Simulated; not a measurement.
# Magnetic order in a calculation of LiCu₂O₂

LiCu₂O₂ in the orthorhombic space group Pnma. Collinear spins, PBEsol+U. Red arrows stand for moments up, blue ones for moments down; the arrows' direction in space is only a way to draw them. Other atoms are drawn small. Thin lines mark a cell that repeats in the calculation.

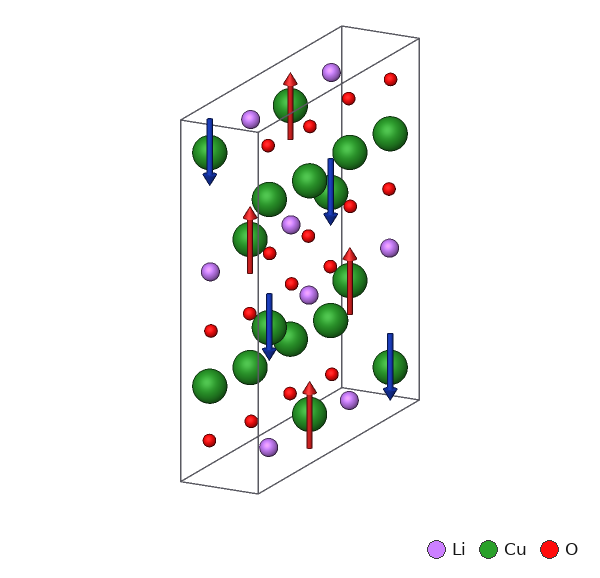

Eight of the 16 Cu atoms in this cell carry 0.57 μB each, as the program attributes them to the atoms. Weaker moments, up to 0.18 μB on O, have no arrow. Counted once each, as many moments point up as down, so the order is antiferromagnetic. Whether this order is the lowest in energy takes runs of other orders to tell.

Run time: 10 s on 1 × NVIDIA GB200 (shared by up to 2 runs) with 32 threads of Arm Neoverse V2, shared host (SCF, PBEsol+U, spin-polarised, LiCu2O2, 40 atoms, k-mesh 3×12×4, cutoff 420 eV).
